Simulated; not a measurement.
# Single-point calculation, with input and output: LaGa3Cu

LaGa3Cu (5 atoms in the cell), computed with DFT PBE, scalar-relativistic, plane waves, PAW, no spin polarisation.

The structure derives from an entry of the Crystallography Open Database. Figures and captions count atoms from 1; the log counts them from 0 in places.

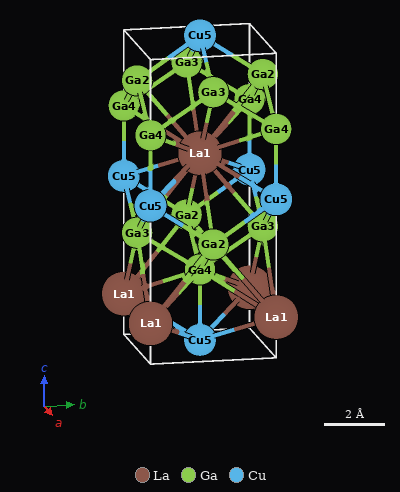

*The input geometry (ball-and-stick view of the cell 2 times as large as that of the calculation, set on its symmetry axes, seen slightly off an axis; atoms are numbered from 1 in the order of the input).*

Input file:
```yaml
crystal:
  lattice:
    - [4.2837, 0.0, 0.0]
    - [0.0, 4.2837, 0.0]
    - [-2.14185, -2.14185, 5.2241]
  atoms:
    - { symbol: La, position: [0.1336, 0.1336, 0.2672] }
    - { symbol: Ga, position: [0.3827, 0.8827, 0.7654] }
    - { symbol: Ga, position: [0.8827, 0.3827, 0.7654] }
    - { symbol: Ga, position: [0.7515, 0.7515, 0.503] }
    - { symbol: Cu, position: [0.5204, 0.5204, 0.0408] }
basis:
  ecutwfc: 420
  fft_grid_basis: typed
kpoints:
  mp_grid: { grid: [8, 8, 8] }
hamiltonian:
  xc: pbe
  pseudopotentials: { kind: paw }
scf:
  occupations: { method: gaussian, width: 0.05 }
  n_extra_bands: 6
output:
  forces: true
  stress: false
  eigenvalues: true
  bader: false
  write_density: false
  volumetric_format: npy
  band_densities:
    - { e_range: [-0.25, 0.25] }
    - { e_range: [-1.2, 0.0] }
    - { e_range: [0.0, 1.2] }
    - { e_range: [-10.22, -6.8] }
    - { e_range: [-6.8, -3.4] }
    - { e_range: [-14.96, -14.33] }
    - { e_range: [-16.52, -16.13] }
  dos:
    e_range: [-30, 8]
    de: 0.02
    method: { smearing: { sigma: 0.03, scheme: gaussian } }
    projected: { site_lists: { Cu: [Cu], Ga: [Ga], La: [La] } }
checkpoint:
  read: start.run
  write: ck
  compress: false
  write_wavefunctions: false
  write_every: 100000
```

Run on 2 threads of Arm Neoverse N1, 98 GiB of memory available, shared host.

Command:
```bash
dft run input.yaml --threads 2 --pin off --max-ram 4096MiB --backend cpu --events-out ev --progress --plain --runs-dir out
```

Log:
```
La: projections on atomic orbitals take those of the free atom [Kr 4d10] 4f0 5s2 5p6 5d1 6s2, of charge +0.00 (hamiltonian.pseudopotentials.projection_atoms); the dataset's partial waves leave at most 1.9e-5 of an orbital's norm unspanned inside its sphere
scf.n_extra_bands = 6 over 35 filled bands (N_el = 69.0): the run solves 41 bands
Engine: dft, aarch64-unknown-linux-gnu
Pseudopotentials: kind: paw
Pseudopotential: La, paw, valence charge 11, recommended cutoff 420 eV (normal), La.paw
Pseudopotential: Ga, paw, valence charge 13, recommended cutoff 420 eV (normal), Ga.paw
Pseudopotential: Cu, paw, valence charge 19, recommended cutoff 420 eV (normal), Cu.paw
Functional definition: PBE
  parameter kappa = 0.804
  parameter beta = 0.06672455060314922
  exchange = pbe_x(kappa = kappa, mu = beta*pi^2/3)
  correlation = pbe_c(beta = beta)
Crystal: 5 atoms, lattice volume = 95.863 Å³
Basis set: ecut = 420 eV, 1897 PW (Γ), exchange–correlation on 60×60×90 points (8 copies of the dense FFT grid, shifted against one another)
Bands: 41, of which v1, the nominal top of the filled ones, is band 35 counted from 1 (34 counted from 0)
Symmetry: 8 space group operations
Space group: I4mm (ITA 107), of the structure as read, at distance tolerance 4.6e-5 Å
k-points: 59 of 512 (time reversal used)
Non-local potential: La, projectors of the file, l = 0: 3, l = 1: 2, l = 2: 2, l = 3: 3
Non-local potential: Ga, projectors of the file, l = 0: 2, l = 1: 2, l = 2: 3, l = 3: 1
Non-local potential: Cu, projectors of the file, l = 0: 3, l = 1: 2, l = 2: 3, l = 3: 1
PAW form: soft (Blöchl's): semilocal exchange-correlation on the pseudo side does not see the compensation charge
PAW one-centre angular grid: La, 590 points (default); XC on 64 Gauss nodes
PAW one-centre angular grid: Ga, 590 points (default); XC on 64 Gauss nodes
PAW one-centre angular grid: Cu, 590 points (default); XC on 64 Gauss nodes
Initial density: read from a saved state, or passed on in memory by an earlier SCF of this step, an earlier step, the calling program or the single point that the run made first
Stability of the state it starts from, as read at its close in the unpolarized treatment: not read negative (Ritz values of 1 − χ₀K, real part plus size of imaginary part, from 1.1 to 1.2, by its mixing steps under the symmetry group of the SCF that read it)
Initial wavefunctions: pseudopotential atomic-orbital guess
Functional: x = pbe(κ = 0.804, μ = 0.2195149727645171), c = pbe(β = 0.06672455060314922)
iter 1 solved again at ethr=5.38e-8 eV; its pass at ethr=3.10e-3 eV (dr2=3.71e-5 eV) is discarded
SCF iter   1: F=—  HF=-24226.901055 eV  |F-HF|=—  |Δ(HF+E_count)|=         —  Δρ=4.08e-6  dr2=1.21e-8  ethr=5.38e-8  ⟨swp⟩=4.2  Hψ=16115  notcnv=0
preconditioner: auto → Kerker (q_TF=auto, 2.583 Å⁻¹)  [metal: Δε(μ)=0.019 eV  Ē_g=12.223 eV  σ=0.050 eV  W_gap=0.21  n_scr=32 (ndim 8)  ℏωp=29.1 eV  f_vac=0.000  D(μ)=1.75/eV (n_scr^D=10)]
SCF iter   2: F=-24226.901055 eV  HF=-24226.901055 eV  |F-HF|=2.74e-9  |Δ(HF+E_count)|=   2.48e-8  Δρ=2.55e-6  dr2=6.36e-9  ethr=1.76e-11  ⟨swp⟩=7.8  Hψ=10447  notcnv=0
SCF 1 converged in 2 iterations: F = -24226.901055 eV  dr2 = 6.36e-9
  greatest PAW one-centre occupation: 1.000 electrons in one spin orbital (limit 2), on the Cu atom at site 4 (counted from 0), in its partial waves of l = 0
SCF converged after 2 iterations
Free energy (F): -24226.901055 eV
Harris-Foulkes:  -24226.901055 eV  (|F-HF|=2.74e-9)
Internal energy: -24226.898873 eV  (E = F + TS)
E sigma→0 (E₀):  -24226.899964 eV
Entropy (-TS):   -0.002182 eV (-0.436 meV/atom)
Fermi energy:    12.110611 eV
--- Per-component energies (eV) ---
  E_band       = -494.325806
  E_kinetic    = 840.620853
  E_local      = -11268.504988  (includes V_loc(G=0)·N_el)
  E_nonlocal   = 1751.217971
  E_hartree    = 5179.175484
  E_xc         = -438.995180
  E_vxc        = -440.734004  (∫ρ·V_xc dr)
  E_paw        = -13037.741586  (= ΣΔE_a)
  E_vpaw       = -1735.281359  (= ΣTr[D̂ρ^β])
  E_aug_tail   = -0.000110  (compensation charges beyond the density's cutoff)
  E_ewald      = -7252.671316
  E_smearing   = -0.002182  (= −TS)
  E_closure    = 0.000000  (closes the sum)
  Σ components = -24226.901055   (vs F -24226.901055, Δ=0.00e0)
--- Forces (eV/Å), atoms counted from 1 ---
  atom   1  La    -0.00000000    -0.00000000    -0.16056122
  atom   2  Ga     0.00000000     0.00000000     0.91542561
  atom   3  Ga     0.00000000    -0.00000000     0.91542561
  atom   4  Ga    -0.00000000    -0.00000000    -1.05196188
  atom   5  Cu    -0.00000000     0.00000000    -0.61832024
  max |Σ_I F_I| component: 7.88e-6 eV/Å
--- Band table (eV; the first three rows and the last of 59) ---
  k-point 0: bands = ["-100.7081", "-58.1022", "-58.0568", "-58.0568", "-20.4213", "-4.3131", "-4.0637", "-4.0637", "-2.7904", "-2.7447", "-2.7447", "-2.7350", "-2.6986", "-2.6193", "-2.4778", "-2.4778", "-2.4571", "-2.4477", "-2.4265", "-2.3802", "-2.3408", "-2.3408", "-2.3324", "1.9106", "7.4649", "8.2567", "8.6257", "8.6257", "8.9039", "9.1311", "9.4862", "10.2631", "10.4347", "10.4347", "12.2272", "13.5475", "13.5475", "14.1488", "14.2193", "14.2193", "14.2695"]
  k-point 1: bands = ["-100.7081", "-58.1022", "-58.0568", "-58.0568", "-20.4212", "-4.3238", "-4.0621", "-4.0621", "-2.7902", "-2.7441", "-2.7441", "-2.7402", "-2.6988", "-2.6176", "-2.4787", "-2.4787", "-2.4576", "-2.4479", "-2.4270", "-2.3802", "-2.3440", "-2.3440", "-2.3320", "2.0033", "7.0645", "8.2153", "8.6617", "8.6617", "8.8809", "9.1315", "10.0227", "10.2909", "10.4305", "10.4305", "12.3665", "13.5882", "13.5882", "13.9530", "14.2116", "14.2116", "14.2675"]
  k-point 2: bands = ["-100.7081", "-58.1022", "-58.0568", "-58.0568", "-20.4209", "-4.3490", "-4.0584", "-4.0584", "-2.7896", "-2.7522", "-2.7428", "-2.7428", "-2.6994", "-2.6137", "-2.4811", "-2.4811", "-2.4588", "-2.4484", "-2.4281", "-2.3802", "-2.3516", "-2.3516", "-2.3313", "2.2489", "6.3734", "8.1242", "8.7500", "8.7500", "8.8507", "9.1323", "10.3455", "10.4278", "10.4278", "11.0718", "12.7625", "13.4334", "13.6706", "13.6706", "14.1816", "14.1816", "14.2628"]
  k-point 58: bands = ["-100.7081", "-58.1022", "-58.0568", "-58.0568", "-20.3926", "-4.3022", "-4.3022", "-4.2691", "-2.7969", "-2.7969", "-2.7713", "-2.6912", "-2.6142", "-2.5836", "-2.5836", "-2.4751", "-2.4511", "-2.4348", "-2.4142", "-2.4142", "-2.3441", "-2.3441", "-2.2530", "4.9718", "5.8480", "5.8480", "7.4490", "9.0340", "9.2007", "9.2335", "9.2335", "9.2362", "10.0337", "10.6731", "10.6731", "13.3191", "14.0844", "14.0844", "14.3078", "14.3078", "14.3157"]
--- Band densities, each state counted as filled ---
  window                                       electrons  max residual (eV)  cut levels
  e_range: [-0.25, 0.25]                        0.886719             4.5e-4           0
  e_range: [-1.2, 0]                            3.039062             2.5e-6           0
  e_range: [0, 1.2]                             1.828125             4.9e-4           0
  e_range: [-10.22, -6.8]                       2.312500             9.1e-7           0
  e_range: [-6.8, -3.4]                         5.492188             1.6e-6           0
  e_range: [-14.96, -14.33]                    30.000000             1.1e-6           0
  e_range: [-16.52, -16.13]                     6.000000             4.5e-7           0
```

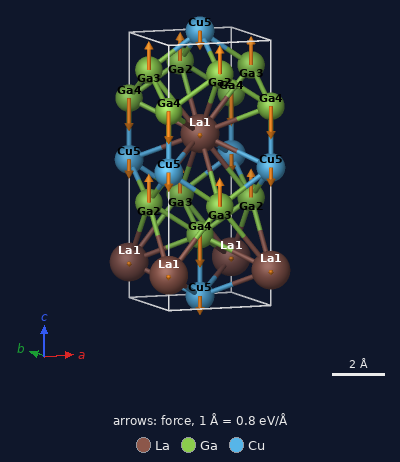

*Forces on the atoms as orange arrows (ball-and-stick view of the cell 2 times as large as that of the calculation, set on its symmetry axes, seen slightly off an axis; atoms are numbered from 1 in the order of the input).*

The largest act on Ga4 (1.05 eV/Å); Ga2, Ga3 (0.92 eV/Å); Cu5 (0.62 eV/Å). The geometry is not a stationary point of this energy.

Key numbers:

| quantity | value |
| --- | --- |
| outcome | converged |
| space group (tolerance 0.01 Å) | I4mm (107) |
| electrons treated | 69 |
| free energy | −24226.9011 eV |
| Fermi energy | 12.111 eV |
| gap on the k-point mesh | none (metallic) |
| largest force (length of the vector) | 1.052 eV/Å |
| wall time | 20 s (CPU time 37 s) |
| peak memory | 0.48 GiB |
